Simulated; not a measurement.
# ZnCu: a line through a two-coordinate scan, part 2 of 2

How does the energy of ZnCu (Pm-3m, No. 221; 2 atoms in the cell) vary with volume per atom, at length along [111] over the lengths across it = 0.551?

DFT PBE, scalar-relativistic, plane waves, PAW. Earlier steps stand in the parts before.

## Step 6: The run at (12.31 Å³, 0.551)

input.yaml reads:

```yaml
crystal:
  lattice:
    - [3.0169281926, -0.5303124806, -0.5303124806]
    - [-0.5303124806, 3.0169281926, -0.5303124806]
    - [-0.5303124806, -0.5303124806, 3.0169281926]
  atoms:
    - { symbol: Zn, position: [0.5, 0.5, 0.5] }
    - { symbol: Cu, position: [0.0, 0.0, 0.0] }
basis:
  ecutwfc: 520.0
kpoints:
  mp_grid: { grid: [16, 16, 16] }
hamiltonian:
  xc: pbe
scf:
  occupations: { method: gaussian, width: 0.15 }
output:
  forces: true
  stress: true
  eigenvalues: true
  write_density: true
  write_potential: true
  elf: true
  volumetric_format: npy
```

On the command line:

```console
$ dft run input.yaml --threads 1 --pin off --max-ram 2048MiB --backend cpu --events-out ev --progress --plain --runs-dir out
```

The program printed:

```text
[... 34 lines left out ...]
SCF 1 converged in 9 iterations: F = -9935.335205 eV  dr2 = 1.96e-9
SCF converged after 9 iterations
Free energy (F): -9935.335205 eV
Harris-Foulkes:  -9935.335205 eV  (|F-HF|=5.01e-9)
Internal energy: -9935.328832 eV  (E = F + TS)
E sigma→0 (E₀):  -9935.332018 eV
Entropy (-TS):   -0.006373 eV (-3.187 meV/atom)
Fermi energy:    15.313269 eV
--- Per-component energies (eV) ---
  E_band       = -323.417932
  E_kinetic    = 442.283326
  E_local      = -6350.397152  (includes V_loc(G=0)·N_el)
  E_nonlocal   = 1025.335917
  E_hartree    = 2798.774218
  E_xc         = -230.731213
  E_vxc        = -172.599424  (∫ρ·V_xc dr)
  E_paw        = -3500.429176  (= ΣΔE_a)
  E_vpaw       = -865.591868  (= ΣTr[D̂ρ^β])
  E_aug_tail   = 0.000127  (compensation charges beyond the density's cutoff)
  E_ewald      = -4120.164879
  E_smearing   = -0.006373  (= −TS)
  E_closure    = -0.000000  (closes the sum)
  Σ components = -9935.335205   (vs F -9935.335205, Δ=0.00e0)
--- Forces (eV/Å), atoms counted from 1 ---
  atom   1  Zn     0.00000000     0.00000000     0.00000000
  atom   2  Cu     0.00000000    -0.00000000    -0.00000000
  max |Σ_I F_I| component: 1.26e-29 eV/Å
--- Stress (GPa, compression-positive) ---
      140.296758     141.662954     141.662954
      141.662954     140.296758     141.662954
      141.662954     141.662954     140.296758
  P = ⅓ Tr σ = 140.2968 GPa (1402.968 kbar)
--- Band table (eV; the first three rows and the last of 417) ---
  k-point 0: bands = ["-98.5665", "-56.7128", "-55.6723", "-55.6723", "3.7498", "5.3116", "5.3509", "5.3509", "7.2090", "7.2090", "11.7293", "11.7293", "12.3034", "12.3034", "12.5554", "22.9608", "25.8184", "25.8184", "27.2562", "27.2562"]
  k-point 1: bands = ["-98.5669", "-56.7155", "-55.6725", "-55.6724", "3.8314", "5.3667", "5.3839", "5.3841", "7.2086", "7.2187", "11.7072", "11.7306", "12.2385", "12.2470", "12.4893", "22.5838", "25.2594", "25.7223", "26.8245", "27.0502"]
  k-point 2: bands = ["-98.5680", "-56.7230", "-55.6731", "-55.6725", "4.0702", "5.4470", "5.4815", "5.5684", "7.2076", "7.2470", "11.6361", "11.7280", "12.0509", "12.0924", "12.3025", "21.3778", "24.4562", "25.4496", "26.2561", "26.6400"]
  k-point 416: bands = ["-98.5757", "-56.7829", "-55.6790", "-55.6790", "6.2723", "6.2723", "6.3617", "7.4421", "7.4421", "9.6082", "9.6082", "9.9842", "11.7992", "11.7992", "15.6802", "17.1030", "18.4280", "18.4280", "18.9077", "18.9077"]
```

It took 20 s on 1 thread of Arm Neoverse V1, shared host; peak memory 0.48 GiB.

Axes a, b and c in the maps are those of this run's conventional cell (a, b, c = 5.017, 5.017, 3.388 Å).

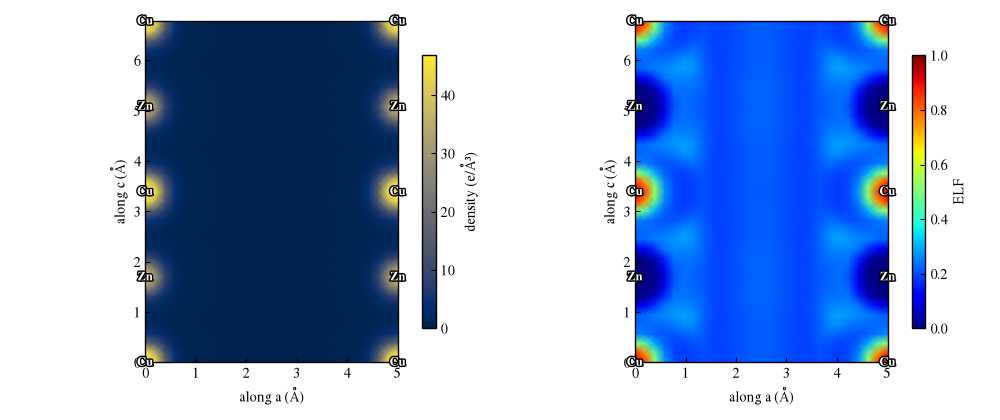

Density (left) and ELF (right) in a lattice plane of the grid's cell (edges 5.02 and 3.39 Å, at 0.000 of the third edge), which holds Zn and Cu. Only atoms in the plane are labelled; the density scale stops at 46.83 e/Å³. Both are smooth fields of the valence electrons: close to the nuclei they are not physical.

Energy on the map's scale: 4528 meV/atom.

## Step 7: Grid point (13.70 Å³, 0.551)

input.yaml reads:

```yaml
crystal:
  lattice:
    - [3.1262460531, -0.5495282598, -0.5495282598]
    - [-0.5495282598, 3.1262460531, -0.5495282598]
    - [-0.5495282598, -0.5495282598, 3.1262460531]
  atoms:
    - { symbol: Zn, position: [0.5, 0.5, 0.5] }
    - { symbol: Cu, position: [0.0, 0.0, 0.0] }
basis:
  ecutwfc: 520.0
kpoints:
  mp_grid: { grid: [16, 16, 16] }
hamiltonian:
  xc: pbe
scf:
  occupations: { method: gaussian, width: 0.15 }
output:
  forces: true
  stress: true
  eigenvalues: true
```

On the command line:

```console
$ dft run input.yaml --threads 1 --pin off --max-ram 2048MiB --backend cpu --events-out ev --progress --plain --runs-dir out
```

The program printed:

```text
[... 34 lines left out ...]
SCF 1 converged in 9 iterations: F = -9937.360626 eV  dr2 = 2.73e-9
SCF converged after 9 iterations
Free energy (F): -9937.360626 eV
Harris-Foulkes:  -9937.360626 eV  (|F-HF|=3.80e-9)
Internal energy: -9937.354691 eV  (E = F + TS)
E sigma→0 (E₀):  -9937.357659 eV
Entropy (-TS):   -0.005935 eV (-2.967 meV/atom)
Fermi energy:    13.217747 eV
--- Per-component energies (eV) ---
  E_band       = -374.233770
  E_kinetic    = 439.984157
  E_local      = -6585.010595  (includes V_loc(G=0)·N_el)
  E_nonlocal   = 1019.136615
  E_hartree    = 2891.659333
  E_xc         = -229.642384
  E_vxc        = -171.123168  (∫ρ·V_xc dr)
  E_paw        = -3497.390074  (= ΣΔE_a)
  E_vpaw       = -860.544041  (= ΣTr[D̂ρ^β])
  E_aug_tail   = 0.000148  (compensation charges beyond the density's cutoff)
  E_ewald      = -3976.091891
  E_smearing   = -0.005935  (= −TS)
  E_closure    = 0.000000  (closes the sum)
  Σ components = -9937.360626   (vs F -9937.360626, Δ=0.00e0)
--- Forces (eV/Å), atoms counted from 1 ---
  atom   1  Zn     0.00000000     0.00000000    -0.00000000
  atom   2  Cu    -0.00000000     0.00000000     0.00000000
  max |Σ_I F_I| component: 7.89e-31 eV/Å
--- Stress (GPa, compression-positive) ---
       96.724032     102.625996     102.625996
      102.625996      96.724032     102.625996
      102.625996     102.625996      96.724032
  P = ⅓ Tr σ = 96.7240 GPa (967.240 kbar)
--- Band table (eV; the first three rows and the last of 417) ---
  k-point 0: bands = ["-100.2256", "-58.2575", "-57.3636", "-57.3636", "2.4458", "4.0456", "4.0456", "4.1473", "5.5371", "5.5371", "10.0069", "10.0069", "10.3828", "10.3828", "10.5753", "19.9912", "23.1636", "23.1636", "24.4932", "24.4933"]
  k-point 1: bands = ["-100.2259", "-58.2589", "-57.3637", "-57.3636", "2.5183", "4.0668", "4.0722", "4.2030", "5.5366", "5.5445", "9.9863", "10.0066", "10.3314", "10.3403", "10.5198", "19.6554", "22.7223", "23.1051", "23.9802", "24.2791"]
  k-point 2: bands = ["-100.2266", "-58.2630", "-57.3640", "-57.3637", "2.7302", "4.1267", "4.1499", "4.3742", "5.5352", "5.5658", "9.9165", "9.9905", "10.1917", "10.2293", "10.3644", "18.6244", "21.9291", "22.9151", "23.3741", "23.8669"]
  k-point 416: bands = ["-100.2323", "-58.2955", "-57.3674", "-57.3674", "4.7249", "4.7497", "4.7497", "5.7125", "5.7125", "8.2039", "8.2039", "8.3588", "10.0972", "10.0972", "13.2008", "14.6393", "16.3982", "16.3982", "16.7757", "16.7757"]
```

Run time: 18 s. Hardware: 1 thread of Arm Neoverse V1, shared host; peak memory 0.51 GiB.

That is 3516 meV/atom from the zero.

## Step 8: The run at (14.39 Å³, 0.551)

input.yaml, as its differences from that of step 7:

```diff
@@ -2,5 +2,5 @@
   lattice:
-    - [3.1262460531, -0.5495282598, -0.5495282598]
-    - [-0.5495282598, 3.1262460531, -0.5495282598]
-    - [-0.5495282598, -0.5495282598, 3.1262460531]
+    - [3.1781862795, -0.5586582584, -0.5586582584]
+    - [-0.5586582584, 3.1781862795, -0.5586582584]
+    - [-0.5586582584, -0.5586582584, 3.1781862795]
   atoms:
```

On the command line:

```console
$ dft run input.yaml --threads 1 --pin off --max-ram 2048MiB --backend cpu --events-out ev --progress --plain --runs-dir out
```

The program printed:

```text
Warning: RAYON_NUM_THREADS=1 ignored (pool sized by the plan → 1); use --threads N
Engine: dft, aarch64-unknown-linux-gnu
Pseudopotentials: kind: paw
Pseudopotential: Zn, paw, valence charge 12, recommended cutoff 420 eV (normal), Zn.paw
Pseudopotential: Cu, paw, valence charge 19, recommended cutoff 420 eV (normal), Cu.paw
Functional definition: PBE
  parameter kappa = 0.804
  parameter beta = 0.06672455060314922
  exchange = pbe_x(kappa = kappa, mu = beta*pi^2/3)
  correlation = pbe_c(beta = beta)
Crystal: 2 atoms, lattice volume = 28.778 Å³
Basis set: ecut = 520 eV, 785 PW (Γ), exchange–correlation on 50×50×50 points (8 copies of the dense FFT grid, shifted against one another)
Bands: 20, of which v1, the nominal top of the filled ones, is band 16 counted from 1 (15 counted from 0)
Symmetry: 12 space group operations
Space group: R-3m (ITA 166), of the structure as read, at distance tolerance 3.1e-5 Å
k-points: 417 of 4096
Non-local potential: Zn, projectors of the file, l = 0: 2, l = 1: 2, l = 2: 3, l = 3: 1
Non-local potential: Cu, projectors of the file, l = 0: 3, l = 1: 2, l = 2: 3, l = 3: 1
PAW form: soft (Blöchl's): semilocal exchange-correlation on the pseudo side does not see the compensation charge
PAW one-centre angular grid: Zn, 590 points (default); XC on 64 Gauss nodes
PAW one-centre angular grid: Cu, 590 points (default); XC on 64 Gauss nodes
Initial density: superposition of atomic densities (neutral atoms: chi_scale 0, normalization atom), corrected by the library's trained network
Initial wavefunctions: pseudopotential atomic-orbital guess
Functional: x = pbe(κ = 0.804, μ = 0.2195149727645171), c = pbe(β = 0.06672455060314922)
SCF iter   1: F=—  HF=-9938.137383 eV  |F-HF|=—  |Δ(HF+E_count)|=         —  Δρ=1.69e-2  dr2=5.08e-2  ethr=1.77e-3  ⟨swp⟩=4.9  Hψ=39117  notcnv=0
preconditioner: auto → Kerker (q_TF=auto, 2.762 Å⁻¹)  [metal: Δε(μ)=0.044 eV  Ē_g=12.576 eV  σ=0.150 eV  W_gap=0.16  n_scr=12 (ndim 8)  ℏωp=33.2 eV  f_vac=0.000  D(μ)=0.54/eV (n_scr^D=0)]
SCF iter   2: F=—  HF=-9938.132552 eV  |F-HF|=—  |Δ(HF+E_count)|=   4.83e-3  Δρ=6.93e-3  dr2=5.77e-3  ethr=1.64e-4  ⟨swp⟩=2.0  Hψ=19478  notcnv=0  defer=159
SCF iter   3: F=—  HF=-9938.128505 eV  |F-HF|=—  |Δ(HF+E_count)|=   4.05e-3  Δρ=4.46e-3  dr2=5.19e-3  ethr=1.86e-5  ⟨swp⟩=2.0  Hψ=15786  notcnv=0  defer=159
SCF iter   4: F=—  HF=-9938.127953 eV  |F-HF|=—  |Δ(HF+E_count)|=   5.52e-4  Δρ=2.64e-3  dr2=1.46e-3  ethr=1.67e-5  ⟨swp⟩=2.0  Hψ=12352  notcnv=0  defer=159
SCF iter   5: F=—  HF=-9938.127321 eV  |F-HF|=—  |Δ(HF+E_count)|=   6.32e-4  Δρ=8.94e-4  dr2=1.90e-4  ethr=4.72e-6  ⟨swp⟩=2.0  Hψ=10972  notcnv=0  defer=159
SCF iter   6: F=—  HF=-9938.127385 eV  |F-HF|=—  |Δ(HF+E_count)|=   6.48e-5  Δρ=2.46e-4  dr2=1.53e-5  ethr=6.12e-7  ⟨swp⟩=2.0  Hψ=13315  notcnv=0  defer=159
SCF iter   7: F=—  HF=-9938.127372 eV  |F-HF|=—  |Δ(HF+E_count)|=   1.38e-5  Δρ=9.88e-5  dr2=2.09e-6  ethr=4.93e-8  ⟨swp⟩=2.5  Hψ=15038  notcnv=0  defer=159
SCF iter   8: F=—  HF=-9938.127372 eV  |F-HF|=—  |Δ(HF+E_count)|=   5.40e-7  Δρ=3.34e-5  dr2=2.36e-7  ethr=6.74e-9  ⟨swp⟩=2.2  Hψ=12474  notcnv=0  defer=159
SCF iter   9: F=-9938.127372 eV  HF=-9938.127372 eV  |F-HF|=3.39e-9  |Δ(HF+E_count)|=   2.97e-8  Δρ=5.24e-6  dr2=3.24e-9  ethr=3.23e-10  ⟨swp⟩=6.0  Hψ=33138  notcnv=0
SCF 1 converged in 9 iterations: F = -9938.127372 eV  dr2 = 3.24e-9
SCF converged after 9 iterations
Free energy (F): -9938.127372 eV
Harris-Foulkes:  -9938.127372 eV  (|F-HF|=3.39e-9)
Internal energy: -9938.121319 eV  (E = F + TS)
E sigma→0 (E₀):  -9938.124345 eV
Entropy (-TS):   -0.006054 eV (-3.027 meV/atom)
Fermi energy:    12.327774 eV
--- Per-component energies (eV) ---
  E_band       = -395.982433
  E_kinetic    = 438.962291
  E_local      = -6692.212888  (includes V_loc(G=0)·N_el)
  E_nonlocal   = 1016.920866
  E_hartree    = 2934.815821
  E_xc         = -229.127593
  E_vxc        = -170.425084  (∫ρ·V_xc dr)
  E_paw        = -3496.368247  (= ΣΔE_a)
  E_vpaw       = -858.864289  (= ΣTr[D̂ρ^β])
  E_aug_tail   = 0.000144  (compensation charges beyond the density's cutoff)
  E_ewald      = -3911.111712
  E_smearing   = -0.006054  (= −TS)
  E_closure    = -0.000000  (closes the sum)
  Σ components = -9938.127372   (vs F -9938.127372, Δ=0.00e0)
--- Forces (eV/Å), atoms counted from 1 ---
  atom   1  Zn     0.00000000    -0.00000000    -0.00000000
  atom   2  Cu    -0.00000000    -0.00000000     0.00000000
  max |Σ_I F_I| component: 4.86e-30 eV/Å
--- Stress (GPa, compression-positive) ---
       80.820976      87.935656      87.935656
       87.935656      80.820976      87.935656
       87.935656      87.935656      80.820976
  P = ⅓ Tr σ = 80.8210 GPa (808.210 kbar)
--- Band table (eV; the first three rows and the last of 417) ---
  k-point 0: bands = ["-100.9334", "-58.9193", "-58.0845", "-58.0845", "1.9031", "3.4744", "3.4744", "3.6453", "4.8138", "4.8138", "9.2712", "9.2712", "9.5742", "9.5742", "9.7314", "18.7332", "21.9963", "21.9963", "23.3304", "23.3304"]
  k-point 1: bands = ["-100.9336", "-58.9204", "-58.0845", "-58.0845", "1.9714", "3.4936", "3.4982", "3.6982", "4.8132", "4.8203", "9.2503", "9.2692", "9.5295", "9.5383", "9.6805", "18.4124", "21.6099", "21.9518", "22.7815", "23.1140"]
  k-point 2: bands = ["-100.9342", "-58.9234", "-58.0848", "-58.0845", "2.1709", "3.5478", "3.5677", "3.8604", "4.8117", "4.8390", "9.1783", "9.2396", "9.4167", "9.4478", "9.5394", "17.4439", "20.8463", "21.7991", "22.1480", "22.6953"]
  k-point 416: bands = ["-100.9386", "-58.9474", "-58.0874", "-58.0874", "4.0247", "4.0908", "4.0908", "4.9675", "4.9675", "7.6029", "7.6029", "7.6689", "9.3707", "9.3707", "12.1482", "13.5948", "15.5311", "15.5311", "15.8631", "15.8631"]
```

Run time: 19 s. Hardware: 1 thread of Arm Neoverse V1, shared host; peak memory 0.52 GiB.

Energy on the map's scale: 3132 meV/atom.

## Step 9: Point (15.08 Å³, 0.551)

input.yaml, as its differences from that of step 8:

```diff
@@ -2,5 +2,5 @@
   lattice:
-    - [3.1781862795, -0.5586582584, -0.5586582584]
-    - [-0.5586582584, 3.1781862795, -0.5586582584]
-    - [-0.5586582584, -0.5586582584, 3.1781862795]
+    - [3.2284107869, -0.5674866698, -0.5674866698]
+    - [-0.5674866698, 3.2284107869, -0.5674866698]
+    - [-0.5674866698, -0.5674866698, 3.2284107869]
   atoms:
```

On the command line:

```console
$ dft run input.yaml --threads 1 --pin off --max-ram 2048MiB --backend cpu --events-out ev --progress --plain --runs-dir out
```

The program printed:

```text
Warning: RAYON_NUM_THREADS=1 ignored (pool sized by the plan → 1); use --threads N
Engine: dft, aarch64-unknown-linux-gnu
Pseudopotentials: kind: paw
Pseudopotential: Zn, paw, valence charge 12, recommended cutoff 420 eV (normal), Zn.paw
Pseudopotential: Cu, paw, valence charge 19, recommended cutoff 420 eV (normal), Cu.paw
Functional definition: PBE
  parameter kappa = 0.804
  parameter beta = 0.06672455060314922
  exchange = pbe_x(kappa = kappa, mu = beta*pi^2/3)
  correlation = pbe_c(beta = beta)
Crystal: 2 atoms, lattice volume = 30.164 Å³
Basis set: ecut = 520 eV, 809 PW (Γ), exchange–correlation on 50×50×50 points (8 copies of the dense FFT grid, shifted against one another)
Bands: 20, of which v1, the nominal top of the filled ones, is band 16 counted from 1 (15 counted from 0)
Symmetry: 12 space group operations
Space group: R-3m (ITA 166), of the structure as read, at distance tolerance 3.1e-5 Å
k-points: 417 of 4096
Non-local potential: Zn, projectors of the file, l = 0: 2, l = 1: 2, l = 2: 3, l = 3: 1
Non-local potential: Cu, projectors of the file, l = 0: 3, l = 1: 2, l = 2: 3, l = 3: 1
PAW form: soft (Blöchl's): semilocal exchange-correlation on the pseudo side does not see the compensation charge
PAW one-centre angular grid: Zn, 590 points (default); XC on 64 Gauss nodes
PAW one-centre angular grid: Cu, 590 points (default); XC on 64 Gauss nodes
Initial density: superposition of atomic densities (neutral atoms: chi_scale 0, normalization atom), corrected by the library's trained network
Initial wavefunctions: pseudopotential atomic-orbital guess
Functional: x = pbe(κ = 0.804, μ = 0.2195149727645171), c = pbe(β = 0.06672455060314922)
SCF iter   1: F=—  HF=-9938.776369 eV  |F-HF|=—  |Δ(HF+E_count)|=         —  Δρ=1.45e-2  dr2=4.06e-2  ethr=1.77e-3  ⟨swp⟩=4.8  Hψ=39625  notcnv=0
preconditioner: auto → Kerker (q_TF=auto, 2.741 Å⁻¹)  [metal: Δε(μ)=0.027 eV  Ē_g=12.218 eV  σ=0.150 eV  W_gap=0.10  n_scr=12 (ndim 8)  ℏωp=32.4 eV  f_vac=0.000  D(μ)=0.53/eV (n_scr^D=0)]
SCF iter   2: F=—  HF=-9938.772599 eV  |F-HF|=—  |Δ(HF+E_count)|=   3.77e-3  Δρ=6.45e-3  dr2=5.14e-3  ethr=1.31e-4  ⟨swp⟩=2.0  Hψ=19219  notcnv=0  defer=145
SCF iter   3: F=—  HF=-9938.769264 eV  |F-HF|=—  |Δ(HF+E_count)|=   3.34e-3  Δρ=3.80e-3  dr2=4.23e-3  ethr=1.66e-5  ⟨swp⟩=2.0  Hψ=15287  notcnv=0  defer=147
SCF iter   4: F=—  HF=-9938.768725 eV  |F-HF|=—  |Δ(HF+E_count)|=   5.39e-4  Δρ=2.22e-3  dr2=1.11e-3  ethr=1.36e-5  ⟨swp⟩=2.4  Hψ=12751  notcnv=0  defer=147
SCF iter   5: F=—  HF=-9938.768275 eV  |F-HF|=—  |Δ(HF+E_count)|=   4.50e-4  Δρ=8.12e-4  dr2=1.56e-4  ethr=3.58e-6  ⟨swp⟩=2.0  Hψ=10755  notcnv=0  defer=146
SCF iter   6: F=—  HF=-9938.768330 eV  |F-HF|=—  |Δ(HF+E_count)|=   5.47e-5  Δρ=2.05e-4  dr2=1.15e-5  ethr=5.02e-7  ⟨swp⟩=2.0  Hψ=13002  notcnv=0  defer=146
SCF iter   7: F=—  HF=-9938.768315 eV  |F-HF|=—  |Δ(HF+E_count)|=   1.43e-5  Δρ=9.39e-5  dr2=2.06e-6  ethr=3.71e-8  ⟨swp⟩=2.6  Hψ=14485  notcnv=0  defer=146
SCF iter   8: F=—  HF=-9938.768316 eV  |F-HF|=—  |Δ(HF+E_count)|=   4.83e-7  Δρ=2.74e-5  dr2=1.69e-7  ethr=6.63e-9  ⟨swp⟩=2.3  Hψ=12790  notcnv=0  defer=146
SCF iter   9: F=-9938.768316 eV  HF=-9938.768316 eV  |F-HF|=2.86e-9  |Δ(HF+E_count)|=   1.03e-8  Δρ=4.97e-6  dr2=3.27e-9  ethr=3.23e-10  ⟨swp⟩=5.8  Hψ=32574  notcnv=0
SCF 1 converged in 9 iterations: F = -9938.768316 eV  dr2 = 3.27e-9
SCF converged after 9 iterations
Free energy (F): -9938.768316 eV
Harris-Foulkes:  -9938.768316 eV  (|F-HF|=2.86e-9)
Internal energy: -9938.762282 eV  (E = F + TS)
E sigma→0 (E₀):  -9938.765299 eV
Entropy (-TS):   -0.006034 eV (-3.017 meV/atom)
Fermi energy:    11.521921 eV
--- Per-component energies (eV) ---
  E_band       = -415.689775
  E_kinetic    = 438.023984
  E_local      = -6793.373277  (includes V_loc(G=0)·N_el)
  E_nonlocal   = 1015.149795
  E_hartree    = 2975.935358
  E_xc         = -228.636890
  E_vxc        = -169.759271  (∫ρ·V_xc dr)
  E_paw        = -3495.594997  (= ΣΔE_a)
  E_vpaw       = -857.606692  (= ΣTr[D̂ρ^β])
  E_aug_tail   = 0.000144  (compensation charges beyond the density's cutoff)
  E_ewald      = -3850.266401
  E_smearing   = -0.006034  (= −TS)
  E_closure    = 0.000000  (closes the sum)
  Σ components = -9938.768316   (vs F -9938.768316, Δ=0.00e0)
--- Forces (eV/Å), atoms counted from 1 ---
  atom   1  Zn     0.00000000     0.00000000    -0.00000000
  atom   2  Cu     0.00000000     0.00000000    -0.00000000
  max |Σ_I F_I| component: 5.78e-30 eV/Å
--- Stress (GPa, compression-positive) ---
       67.780536      75.640977      75.640977
       75.640977      67.780536      75.640977
       75.640977      75.640977      67.780536
  P = ⅓ Tr σ = 67.7805 GPa (677.805 kbar)
--- Band table (eV; the first three rows and the last of 417) ---
  k-point 0: bands = ["-101.5732", "-59.5190", "-58.7361", "-58.7361", "1.4181", "2.9495", "2.9495", "3.1873", "4.1543", "4.1543", "8.6038", "8.6038", "8.8508", "8.8508", "8.9702", "17.6012", "20.9244", "20.9244", "22.2836", "22.2836"]
  k-point 1: bands = ["-101.5734", "-59.5198", "-58.7361", "-58.7361", "1.4825", "2.9667", "2.9708", "3.2377", "4.1537", "4.1600", "8.5821", "8.5991", "8.8131", "8.8213", "8.9236", "17.2926", "20.5855", "20.8906", "21.7060", "22.0668"]
  k-point 2: bands = ["-101.5738", "-59.5220", "-58.7363", "-58.7361", "1.6704", "3.0156", "3.0328", "3.3921", "4.1521", "4.1766", "8.5070", "8.5534", "8.7277", "8.7500", "8.7963", "16.3754", "19.8609", "20.7692", "21.0419", "21.6434"]
  k-point 416: bands = ["-101.5770", "-59.5398", "-58.7383", "-58.7383", "3.3907", "3.4898", "3.4898", "4.2898", "4.2898", "7.0475", "7.0583", "7.0583", "8.7133", "8.7133", "11.1991", "12.6539", "14.7463", "14.7463", "15.0361", "15.0361"]
```

It took 20 s on 1 thread of Arm Neoverse V1, shared host; peak memory 0.53 GiB.

Energy on the map's scale: 2812 meV/atom.

## Step 10: What came out

This closing draws on all 2 parts.

```
volume per atom (Å³)  step  energy (meV/atom)  slope (meV/atom per Å³)  pressure (GPa)
               10.92     3               6014                    −1299             208
               11.62     5               5198                    −1063             170
               12.31     6               4528                     −876             140
               13.00     –               3975                     −725             116
               13.70     7               3516                     −604              97
               14.39     8               3132                     −504              81
               15.08     9               2812                     −423              68
```

Energies count from the relaxed crystal. Rows without a step come from runs not printed here or follow by symmetry. Slopes come from the forces (and the stress, where the cell changes), not from differences of energies.

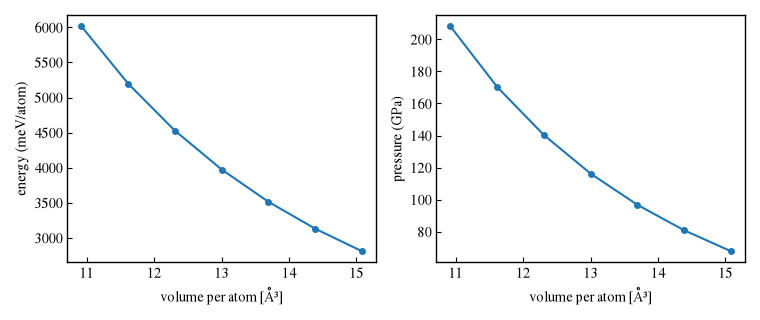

Energy and pressure along the line.

```
                                                                                                           run        outcome
step 4, run with hubbard.sites [{species: Cu, l: d, u_eff: 5.0}], hubbard.double_counting amf (against step 3)  -0.2 meV/atom
```

Along this line the energy keeps falling to 15.08 Å³, the edge of the range. The highest point computed, at 10.92 Å³, lies 3203 meV/atom above the lowest. This is one cut through a surface in two coordinates; the map's lowest point lies off it.
